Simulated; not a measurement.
**SbH3+ (doublet): PBE, BLYP, r2SCAN, B97M-V, PBE0, B3LYP, wB97M-V, B2PLYP over vertical gaps between states, def2-QZVPP**

How well do these functionals follow the top wave-function level for SbH3+ (doublet) over vertical gaps between states?

The runs use an electronic-structure code, Gaussian basis; def2-QZVPP, all electrons in the functionals, frozen cores in the correlation of double hybrids and RPA.

To be run: PBE, BLYP, r2SCAN, B97M-V, PBE0, B3LYP, wB97M-V, B2PLYP, at charge 1, doublet; charge 1, quartet.

4 further runs of the same task are left out: 4 set aside as unsound or not needed.

## 1. The geometry

The geometry is a PBE0/def2-TZVP stationary point (not a proven minimum). No spin-orbit coupling is included. Elements past krypton take def2 core potentials.

4 atoms, charge 1, spin multiplicity 2.

Atoms are counted from 1 here; the program's logs count them from 0.

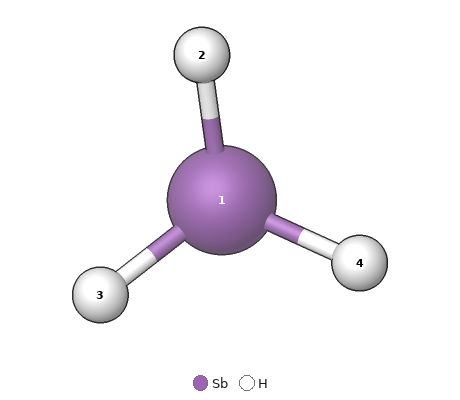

The geometry (antimony purple, hydrogen white); atoms are numbered from 1 in the order of the file.

No dispersion term is added; B97M-V, wB97M-V hold VV10 nonlocal correlation. B3LYP takes the VWN-RPA correlation.

The geometry shown and the zero of energy belong to the point charge 1, doublet. The yardstick, RCCSD(T), and other wave-function levels (R restricted, U unrestricted, valence and pair active spaces) come from earlier runs.

## 2. PBE, charge 1, doublet

The input, in.yaml:

```yaml
crystal:
  periodic: [false, false, false]
  atoms:
    - {symbol: Sb, position_ang: [0.000036, -0.000016, -0.012964]}
    - {symbol: H, position_ang: [1.587283, 0.013487, 0.526454]}
    - {symbol: H, position_ang: [-0.806950, 1.370107, 0.518114]}
    - {symbol: H, position_ang: [-0.784704, -1.381681, 0.521537]}
basis:
  gaussian: {orbitals: "def2-QZVPP.json"}
total_charge: 1
magnetization: {spin_polarized: true, initial_magnetization: 1}
hamiltonian: {xc: {name: PBE}}
output: {orbitals: {seedname: orbitals}}
```

Launch:

```
> dft run in.yaml --threads 1 --pin off --events-out ev --progress --plain --max-ram 2393MiB
```

What it wrote:

```text
Functional definition: PBE
  name "PBE"
  cite "Perdew, Burke & Ernzerhof, Phys. Rev. Lett. 77, 3865 (1996) doi:10.1103/PhysRevLett.77.3865"
  parent pbe
  parameter kappa = 0.804
  parameter beta = 0.06672455060314922
  exchange = pbe_x(kappa = kappa, mu = beta*pi^2/3)
  correlation = pbe_c(beta = beta)
615 factors; their error is unknown
mean field evaluation 1: about -6575.4865 eV, gradient 1.2e1 eV
mean field evaluation 2: about -6575.9412 eV, gradient 1.1e1 eV
mean field evaluation 4: about -6576.3394 eV, gradient 5.0e-1 eV
mean field evaluation 8: about -6576.3374 eV, gradient 6.0e-2 eV
mean field evaluation 16: about -6576.3374 eV, gradient 1.9e-5 eV
mean field -6576.33742490 eV, -241.6759427635 hartree, gradient 1.9e-5 eV, S^2 0.751541; 0 other end points of the search recorded, 0 dependent functions left out
reference -6576.33746713 eV, -241.6759443153 hartree; 13, 12 occupied and 159, 160 virtual orbitals, 615 factors
Total energy: -6576.33746713 eV, -241.6759443153 hartree
```

It took 3.5 s on 1 thread of Arm Neoverse V1, shared host.

From the report: ⟨S²⟩ of the determinant 0.752 (pure doublet: 0.75).

## 3. PBE, charge 1, quartet

in.yaml: that of step 2 with these lines changed.

```diff
@@ -10,3 +10,3 @@
 total_charge: 1
-magnetization: {spin_polarized: true, initial_magnetization: 1}
+magnetization: {spin_polarized: true, initial_magnetization: 3}
 hamiltonian: {xc: {name: PBE}}
```

The command is unchanged.

What it wrote:

```text
Functional definition: PBE
  name "PBE"
  cite "Perdew, Burke & Ernzerhof, Phys. Rev. Lett. 77, 3865 (1996) doi:10.1103/PhysRevLett.77.3865"
  parent pbe
  parameter kappa = 0.804
  parameter beta = 0.06672455060314922
  exchange = pbe_x(kappa = kappa, mu = beta*pi^2/3)
  correlation = pbe_c(beta = beta)
615 factors; their error is unknown
mean field evaluation 1: about -6567.4602 eV, gradient 1.6e1 eV
mean field evaluation 2: about -6563.2908 eV, gradient 3.2e1 eV
mean field evaluation 4: about -6567.5428 eV, gradient 1.2e1 eV
mean field evaluation 8: about -6568.3786 eV, gradient 7.0e0 eV
mean field evaluation 16: about -6568.9138 eV, gradient 1.2e-1 eV
mean field evaluation 32: about -6568.8464 eV, gradient 8.0e-6 eV
mean field evaluation 64: about -6567.8591 eV, gradient 2.0e0 eV
mean field evaluation 96: about -6568.8464 eV, gradient 2.7e-3 eV
mean field evaluation 128: about -6568.8536 eV, gradient 1.8e0 eV
mean field -6568.91607432 eV, -241.4032131600 hartree, gradient 4.3e-6 eV, S^2 3.753608; 14 other end points of the search recorded, 0 dependent functions left out
reference -6568.91612429 eV, -241.4032149964 hartree; 14, 11 occupied and 158, 161 virtual orbitals, 615 factors
Total energy: -6568.91612429 eV, -241.4032149964 hartree
```

Run time: 33 s. Hardware: 1 thread of Arm Neoverse V1, shared host; peak memory 0.3 GiB.

From the report: ⟨S²⟩ of the determinant 3.754 (pure quartet: 3.75).

From charge 1, doublet: +171.1 kcal/mol.

## 4. BLYP, charge 1, doublet

in.yaml: that of step 3 with these lines changed.

```diff
@@ -10,4 +10,3 @@
 total_charge: 1
-magnetization: {spin_polarized: true, initial_magnetization: 3}
-hamiltonian: {xc: {name: PBE}}
-output: {orbitals: {seedname: orbitals}}
+magnetization: {spin_polarized: true, initial_magnetization: 1}
+hamiltonian: {xc: {name: BLYP}}
```

The command is unchanged.

What it wrote:

```text
Functional definition: BLYP
  name "BLYP"
  cite "Becke, Phys. Rev. A 38, 3098 (1988) doi:10.1103/PhysRevA.38.3098"
  cite "Lee, Yang & Parr, Phys. Rev. B 37, 785 (1988) doi:10.1103/PhysRevB.37.785"
  parameter beta = 0.0042
  parameter a = 0.04918
  parameter b = 0.132
  parameter c = 0.2533
  parameter d = 0.349
  exchange = b88_x(beta = beta)
  correlation = lyp_c(a = a, b = b, c = c, d = d)
615 factors; their error is unknown
mean field evaluation 1: about -6574.2279 eV, gradient 1.2e1 eV
mean field evaluation 2: about -6574.7605 eV, gradient 1.2e1 eV
mean field evaluation 4: about -6575.2073 eV, gradient 4.9e-1 eV
mean field evaluation 8: about -6575.2051 eV, gradient 6.2e-2 eV
mean field evaluation 16: about -6575.2052 eV, gradient 1.7e-5 eV
mean field -6575.20515575 eV, -241.6343326397 hartree, gradient 1.7e-5 eV, S^2 0.750964; 0 other end points of the search recorded, 0 dependent functions left out
reference -6575.20544422 eV, -241.6343432407 hartree; 13, 12 occupied and 159, 160 virtual orbitals, 615 factors
Total energy: -6575.20544422 eV, -241.6343432407 hartree
```

Wall time 4 s (1 thread of Arm Neoverse V1, shared host).

From the report: ⟨S²⟩ of the determinant 0.751 (pure doublet: 0.75).

## 5. BLYP, charge 1, quartet

in.yaml: that of step 4 with these lines changed.

```diff
@@ -10,3 +10,3 @@
 total_charge: 1
-magnetization: {spin_polarized: true, initial_magnetization: 1}
+magnetization: {spin_polarized: true, initial_magnetization: 3}
 hamiltonian: {xc: {name: BLYP}}
```

The command is unchanged.

What it wrote:

```text
Functional definition: BLYP
  name "BLYP"
  cite "Becke, Phys. Rev. A 38, 3098 (1988) doi:10.1103/PhysRevA.38.3098"
  cite "Lee, Yang & Parr, Phys. Rev. B 37, 785 (1988) doi:10.1103/PhysRevB.37.785"
  parameter beta = 0.0042
  parameter a = 0.04918
  parameter b = 0.132
  parameter c = 0.2533
  parameter d = 0.349
  exchange = b88_x(beta = beta)
  correlation = lyp_c(a = a, b = b, c = c, d = d)
615 factors; their error is unknown
mean field evaluation 1: about -6566.2057 eV, gradient 1.6e1 eV
mean field evaluation 2: about -6562.0416 eV, gradient 3.2e1 eV
mean field evaluation 4: about -6566.3945 eV, gradient 1.2e1 eV
mean field evaluation 8: about -6567.2036 eV, gradient 7.0e0 eV
mean field evaluation 16: about -6567.6960 eV, gradient 1.2e0 eV
mean field evaluation 32: about -6567.6704 eV, gradient 2.0e-1 eV
mean field evaluation 64: about -6566.8960 eV, gradient 2.0e-5 eV
mean field evaluation 96: about -6567.6709 eV, gradient 5.4e-5 eV
mean field evaluation 128: about -6566.5899 eV, gradient 6.1e-1 eV
mean field -6567.70996580 eV, -241.3588894896 hartree, gradient 4.0e-6 eV, S^2 3.754481; 12 other end points of the search recorded, 0 dependent functions left out
reference -6567.71027765 eV, -241.3589009496 hartree; 14, 11 occupied and 158, 161 virtual orbitals, 615 factors
Total energy: -6567.71027765 eV, -241.3589009496 hartree
```

Run time: 35 s. Hardware: 1 thread of Arm Neoverse V1, shared host; peak memory 0.3 GiB.

From the report: ⟨S²⟩ of the determinant 3.754 (pure quartet: 3.75).

From charge 1, doublet: +172.8 kcal/mol.

## 6. r2SCAN, charge 1, doublet

in.yaml: that of step 5 with these lines changed.

```diff
@@ -10,3 +10,3 @@
 total_charge: 1
-magnetization: {spin_polarized: true, initial_magnetization: 3}
-hamiltonian: {xc: {name: BLYP}}
+magnetization: {spin_polarized: true, initial_magnetization: 1}
+hamiltonian: {xc: {name: r2SCAN}}
```

Launched as before.

What it wrote:

```text
Functional definition: r2SCAN
  name "r2SCAN"
  cite "Furness, Kaplan, Ning, Perdew & Sun, J. Phys. Chem. Lett. 11, 8208 (2020) doi:10.1021/acs.jpclett.0c02405"
  cite "Furness, Kaplan, Ning, Perdew & Sun, J. Phys. Chem. Lett. 11, 9248 (2020) doi:10.1021/acs.jpclett.0c03077"
  parent r2scan
  parameter k0 = 0.174
  parameter k1 = 0.065
  parameter a1 = 4.9479
  exchange = r2scan_x(k0 = k0, k1 = k1, a1 = a1)
  correlation = r2scan_c
615 factors; their error is unknown
mean field evaluation 1: about -6578.5918 eV, gradient 1.1e1 eV
mean field evaluation 2: about -6578.9343 eV, gradient 1.0e1 eV
mean field evaluation 4: about -6579.1978 eV, gradient 4.5e-1 eV
mean field evaluation 8: about -6579.1971 eV, gradient 6.1e-2 eV
mean field evaluation 16: about -6579.1971 eV, gradient 5.5e-5 eV
mean field -6579.19707217 eV, -241.7810328624 hartree, gradient 5.5e-5 eV, S^2 0.753535; 0 other end points of the search recorded, 0 dependent functions left out
reference -6579.19708661 eV, -241.7810333931 hartree; 13, 12 occupied and 159, 160 virtual orbitals, 615 factors
Total energy: -6579.19708661 eV, -241.7810333931 hartree
```

Wall time 7 s (1 thread of Arm Neoverse V1, shared host).

From the report: ⟨S²⟩ of the determinant 0.754 (pure doublet: 0.75).

## 7. r2SCAN, charge 1, quartet

in.yaml: that of step 6 with these lines changed.

```diff
@@ -10,3 +10,3 @@
 total_charge: 1
-magnetization: {spin_polarized: true, initial_magnetization: 1}
+magnetization: {spin_polarized: true, initial_magnetization: 3}
 hamiltonian: {xc: {name: r2SCAN}}
```

Same command.

What it wrote:

```text
Functional definition: r2SCAN
  name "r2SCAN"
  cite "Furness, Kaplan, Ning, Perdew & Sun, J. Phys. Chem. Lett. 11, 8208 (2020) doi:10.1021/acs.jpclett.0c02405"
  cite "Furness, Kaplan, Ning, Perdew & Sun, J. Phys. Chem. Lett. 11, 9248 (2020) doi:10.1021/acs.jpclett.0c03077"
  parent r2scan
  parameter k0 = 0.174
  parameter k1 = 0.065
  parameter a1 = 4.9479
  exchange = r2scan_x(k0 = k0, k1 = k1, a1 = a1)
  correlation = r2scan_c
615 factors; their error is unknown
mean field evaluation 1: about -6570.3952 eV, gradient 1.5e1 eV
mean field evaluation 2: about -6566.8404 eV, gradient 2.9e1 eV
mean field evaluation 4: about -6571.5821 eV, gradient 1.8e0 eV
mean field evaluation 8: about -6571.6263 eV, gradient 2.2e-1 eV
mean field evaluation 16: about -6571.6242 eV, gradient 1.7e-3 eV
mean field evaluation 32: about -6571.6674 eV, gradient 5.9e-5 eV
mean field evaluation 64: about -6570.5551 eV, gradient 1.1e-1 eV
mean field evaluation 96: about -6571.6242 eV, gradient 5.6e-5 eV
mean field evaluation 128: about -6571.6360 eV, gradient 7.1e-1 eV
mean field evaluation 160: about -6571.4993 eV, gradient 1.9e0 eV
mean field -6571.66742759 eV, -241.5043235276 hartree, gradient 1.1e-5 eV, S^2 3.758708; 11 other end points of the search recorded, 0 dependent functions left out
reference -6571.66744545 eV, -241.5043241842 hartree; 14, 11 occupied and 158, 161 virtual orbitals, 615 factors
Total energy: -6571.66744545 eV, -241.5043241842 hartree
```

It took 76 s on 1 thread of Arm Neoverse V1, shared host; peak memory 0.39 GiB.

From the report: ⟨S²⟩ of the determinant 3.759 (pure quartet: 3.75).

From charge 1, doublet: +173.6 kcal/mol.

## 8. B97M-V, charge 1, doublet

in.yaml: that of step 7 with these lines changed.

```diff
@@ -10,3 +10,3 @@
 total_charge: 1
-magnetization: {spin_polarized: true, initial_magnetization: 3}
-hamiltonian: {xc: {name: r2SCAN}}
+magnetization: {spin_polarized: true, initial_magnetization: 1}
+hamiltonian: {xc: {name: B97M-V}}
```

Same command.

What it wrote:

```text
Functional definition: B97M-V
  name "B97M-V"
  cite "Mardirossian & Head-Gordon, J. Chem. Phys. 142, 074111 (2015) doi:10.1063/1.4907719"
  cite "Becke, J. Chem. Phys. 107, 8554 (1997) doi:10.1063/1.475007"
  cite "Vydrov & Van Voorhis, J. Chem. Phys. 133, 244103 (2010) doi:10.1063/1.3521275"
  # Of w^i u^j: cxij and so on, Table III.
  parameter cx00 = 1.000
  parameter cx01 = 1.308
  parameter cx02 = 1.901
  parameter cx10 = 0.416
  parameter cx11 = 3.070
  parameter css00 = 1.000
  parameter css02 = -1.855
  parameter css10 = -5.668
  parameter css32 = -20.497
  parameter css42 = -20.364
  parameter cos00 = 1.000
  parameter cos01 = 1.573
  parameter cos03 = -6.298
  parameter cos10 = 2.535
  parameter cos32 = -6.427
  parameter b = 6.0
  parameter c = 0.01
  gx(w, u) = cx00 + cx01*u + cx02*u^2 + (cx10 + cx11*u)*w
  gss(w, u) = css00 + css02*u^2 + css10*w + (css32*w^3 + css42*w^4)*u^2
  gos(w, u) = cos00 + cos01*u + cos03*u^3 + cos10*w + cos32*w^3*u^2
  exchange = spin_sum(e_x_unif_s*gx(b97_w, b97_u_x))
  correlation = spin_sum(e_c_pw_mod_same_spin*gss(b97_w, b97_u_same))
      + integral(e_c_pw_mod_opposite_spin*gos(b97_w_opposite, b97_u_opposite)) + vv10(b, c)
615 factors; their error is unknown
mean field evaluation 1: about -6575.9989 eV, gradient 1.2e1 eV
mean field evaluation 2: about -6576.4391 eV, gradient 1.0e1 eV
mean field evaluation 4: about -6576.7613 eV, gradient 5.1e-1 eV
mean field evaluation 8: about -6576.7614 eV, gradient 6.2e-2 eV
mean field evaluation 16: about -6576.7614 eV, gradient 1.5e-5 eV
mean field -6576.76144836 eV, -241.6915253383 hartree, gradient 1.5e-5 eV, S^2 0.751397; 0 other end points of the search recorded, 0 dependent functions left out
reference -6576.76150863 eV, -241.6915275530 hartree; 13, 12 occupied and 159, 160 virtual orbitals, 615 factors
Total energy: -6576.76150863 eV, -241.6915275530 hartree
```

Wall time 15 s (1 thread of Arm Neoverse V1, shared host); peak memory 0.26 GiB.

From the report: ⟨S²⟩ of the determinant 0.751 (pure doublet: 0.75).

## 9. B97M-V, charge 1, quartet

in.yaml: that of step 8 with these lines changed.

```diff
@@ -10,3 +10,3 @@
 total_charge: 1
-magnetization: {spin_polarized: true, initial_magnetization: 1}
+magnetization: {spin_polarized: true, initial_magnetization: 3}
 hamiltonian: {xc: {name: B97M-V}}
```

The command is unchanged.

What it wrote:

```text
Functional definition: B97M-V
  name "B97M-V"
  cite "Mardirossian & Head-Gordon, J. Chem. Phys. 142, 074111 (2015) doi:10.1063/1.4907719"
  cite "Becke, J. Chem. Phys. 107, 8554 (1997) doi:10.1063/1.475007"
  cite "Vydrov & Van Voorhis, J. Chem. Phys. 133, 244103 (2010) doi:10.1063/1.3521275"
  # Of w^i u^j: cxij and so on, Table III.
  parameter cx00 = 1.000
  parameter cx01 = 1.308
  parameter cx02 = 1.901
  parameter cx10 = 0.416
  parameter cx11 = 3.070
  parameter css00 = 1.000
  parameter css02 = -1.855
  parameter css10 = -5.668
  parameter css32 = -20.497
  parameter css42 = -20.364
  parameter cos00 = 1.000
  parameter cos01 = 1.573
  parameter cos03 = -6.298
  parameter cos10 = 2.535
  parameter cos32 = -6.427
  parameter b = 6.0
  parameter c = 0.01
  gx(w, u) = cx00 + cx01*u + cx02*u^2 + (cx10 + cx11*u)*w
  gss(w, u) = css00 + css02*u^2 + css10*w + (css32*w^3 + css42*w^4)*u^2
  gos(w, u) = cos00 + cos01*u + cos03*u^3 + cos10*w + cos32*w^3*u^2
  exchange = spin_sum(e_x_unif_s*gx(b97_w, b97_u_x))
  correlation = spin_sum(e_c_pw_mod_same_spin*gss(b97_w, b97_u_same))
      + integral(e_c_pw_mod_opposite_spin*gos(b97_w_opposite, b97_u_opposite)) + vv10(b, c)
615 factors; their error is unknown
mean field evaluation 1: about -6567.5412 eV, gradient 1.5e1 eV
mean field evaluation 2: about -6563.7330 eV, gradient 3.0e1 eV
mean field evaluation 4: about -6567.6890 eV, gradient 1.2e1 eV
mean field evaluation 8: about -6568.4156 eV, gradient 6.9e0 eV
mean field evaluation 16: about -6568.9011 eV, gradient 1.5e-1 eV
mean field evaluation 32: about -6568.8317 eV, gradient 6.5e-5 eV
mean field evaluation 64: about -6567.1231 eV, gradient 8.7e0 eV
mean field evaluation 96: about -6568.5769 eV, gradient 2.6e0 eV
mean field evaluation 128: about -6567.4278 eV, gradient 1.2e1 eV
mean field -6568.90414847 eV, -241.4027748933 hartree, gradient 2.2e-5 eV, S^2 3.754202; 12 other end points of the search recorded, 0 dependent functions left out
reference -6568.90421827 eV, -241.4027774580 hartree; 14, 11 occupied and 158, 161 virtual orbitals, 615 factors
Total energy: -6568.90421827 eV, -241.4027774580 hartree
```

It took 2.3 min on 1 thread of Arm Neoverse V1, shared host; peak memory 0.46 GiB.

From the report: ⟨S²⟩ of the determinant 3.754 (pure quartet: 3.75).

From charge 1, doublet: +181.2 kcal/mol.

## 10. PBE0, charge 1, doublet

in.yaml: that of step 9 with these lines changed.

```diff
@@ -10,3 +10,4 @@
 total_charge: 1
-magnetization: {spin_polarized: true, initial_magnetization: 3}
-hamiltonian: {xc: {name: B97M-V}}
+magnetization: {spin_polarized: true, initial_magnetization: 1}
+hamiltonian: {xc: {name: PBE0}}
+output: {orbitals: {seedname: orbitals}}
```

Launched as before.

What it wrote:

```text
Functional definition: PBE0
  name "PBE0"
  cite "Adamo & Barone, J. Chem. Phys. 110, 6158 (1999) doi:10.1063/1.478522"
  cite "Perdew, Burke & Ernzerhof, Phys. Rev. Lett. 77, 3865 (1996) doi:10.1103/PhysRevLett.77.3865"
  parent pbe
  parameter a = 0.25
  parameter kappa = 0.804
  parameter beta = 0.06672455060314922
  exchange = (1 - a)*pbe_x(kappa = kappa, mu = beta*pi^2/3) + a*exact_x
  correlation = pbe_c(beta = beta)
644 factors; their error is unknown
mean field evaluation 1: about -6576.3263 eV, gradient 9.2e0 eV
mean field evaluation 2: about -6576.5872 eV, gradient 7.8e0 eV
mean field evaluation 4: about -6576.7283 eV, gradient 2.9e-1 eV
mean field evaluation 8: about -6576.7731 eV, gradient 9.7e-2 eV
mean field evaluation 16: about -6576.7731 eV, gradient 5.7e-5 eV
mean field -6576.77308627 eV, -241.6919530234 hartree, gradient 5.7e-5 eV, S^2 0.752065; 0 other end points of the search recorded, 0 dependent functions left out
reference -6576.77311682 eV, -241.6919541464 hartree; 13, 12 occupied and 159, 160 virtual orbitals, 644 factors
Total energy: -6576.77311682 eV, -241.6919541464 hartree
```

Run time: 4.5 s. Hardware: 1 thread of Arm Neoverse V1, shared host; peak memory 0.27 GiB.

From the report: ⟨S²⟩ of the determinant 0.752 (pure doublet: 0.75).

## 11. PBE0, charge 1, quartet

in.yaml: that of step 10 with these lines changed.

```diff
@@ -10,3 +10,3 @@
 total_charge: 1
-magnetization: {spin_polarized: true, initial_magnetization: 1}
+magnetization: {spin_polarized: true, initial_magnetization: 3}
 hamiltonian: {xc: {name: PBE0}}
```

The command is unchanged.

What it wrote:

```text
Functional definition: PBE0
  name "PBE0"
  cite "Adamo & Barone, J. Chem. Phys. 110, 6158 (1999) doi:10.1063/1.478522"
  cite "Perdew, Burke & Ernzerhof, Phys. Rev. Lett. 77, 3865 (1996) doi:10.1103/PhysRevLett.77.3865"
  parent pbe
  parameter a = 0.25
  parameter kappa = 0.804
  parameter beta = 0.06672455060314922
  exchange = (1 - a)*pbe_x(kappa = kappa, mu = beta*pi^2/3) + a*exact_x
  correlation = pbe_c(beta = beta)
644 factors; their error is unknown
mean field evaluation 1: about -6568.0246 eV, gradient 1.3e1 eV
mean field evaluation 2: about -6568.2259 eV, gradient 1.6e1 eV
mean field evaluation 4: about -6569.0432 eV, gradient 9.7e-1 eV
mean field evaluation 8: about -6569.0610 eV, gradient 1.6e-1 eV
mean field evaluation 16: about -6569.1070 eV, gradient 1.0e-3 eV
mean field evaluation 32: about -6568.0246 eV, gradient 1.3e1 eV
mean field -6569.18139009 eV, -241.4129633346 hartree, gradient 2.3e-5 eV, S^2 3.755911; 6 other end points of the search recorded, 0 dependent functions left out
reference -6569.18142763 eV, -241.4129647142 hartree; 14, 11 occupied and 158, 161 virtual orbitals, 644 factors
Total energy: -6569.18142763 eV, -241.4129647142 hartree
```

Run time: 19 s. Hardware: 1 thread of Arm Neoverse V1, shared host; peak memory 0.3 GiB.

From the report: ⟨S²⟩ of the determinant 3.756 (pure quartet: 3.75).

From charge 1, doublet: +175.1 kcal/mol.

## 12. B3LYP, charge 1, doublet

in.yaml: that of step 11 with these lines changed.

```diff
@@ -10,4 +10,3 @@
 total_charge: 1
-magnetization: {spin_polarized: true, initial_magnetization: 3}
-hamiltonian: {xc: {name: PBE0}}
-output: {orbitals: {seedname: orbitals}}
+magnetization: {spin_polarized: true, initial_magnetization: 1}
+hamiltonian: {xc: {name: B3LYP}}
```

The command is unchanged.

What it wrote:

```text
Functional definition: B3LYP
  name "B3LYP"
  cite "Stephens, Devlin, Chabalowski & Frisch, J. Phys. Chem. 98, 11623 (1994) doi:10.1021/j100096a001"
  cite "Becke, Phys. Rev. A 38, 3098 (1988) doi:10.1103/PhysRevA.38.3098"
  cite "Lee, Yang & Parr, Phys. Rev. B 37, 785 (1988) doi:10.1103/PhysRevB.37.785"
  cite "Vosko, Wilk & Nusair, Can. J. Phys. 58, 1200 (1980) doi:10.1139/p80-159"
  parameter a0 = 0.2
  parameter ax = 0.72
  parameter ac = 0.81
  exchange = (1 - a0 - ax)*slater_x + ax*b88_x + a0*exact_x
  correlation = (1 - ac)*vwn_rpa_c + ac*lyp_c
644 factors; their error is unknown
mean field evaluation 1: about -6578.4719 eV, gradient 9.9e0 eV
mean field evaluation 2: about -6578.8104 eV, gradient 8.4e0 eV
mean field evaluation 4: about -6578.9898 eV, gradient 3.0e-1 eV
mean field evaluation 8: about -6579.0243 eV, gradient 1.1e-2 eV
mean field evaluation 16: about -6579.0243 eV, gradient 3.4e-5 eV
mean field -6579.02426233 eV, -241.7746822180 hartree, gradient 3.4e-5 eV, S^2 0.751313; 0 other end points of the search recorded, 0 dependent functions left out
reference -6579.02447479 eV, -241.7746900257 hartree; 13, 12 occupied and 159, 160 virtual orbitals, 644 factors
Total energy: -6579.02447479 eV, -241.7746900257 hartree
```

Run time: 4.9 s. Hardware: 1 thread of Arm Neoverse V1, shared host; peak memory 0.27 GiB.

From the report: ⟨S²⟩ of the determinant 0.751 (pure doublet: 0.75).

(Part 1 of 2 ends here.)
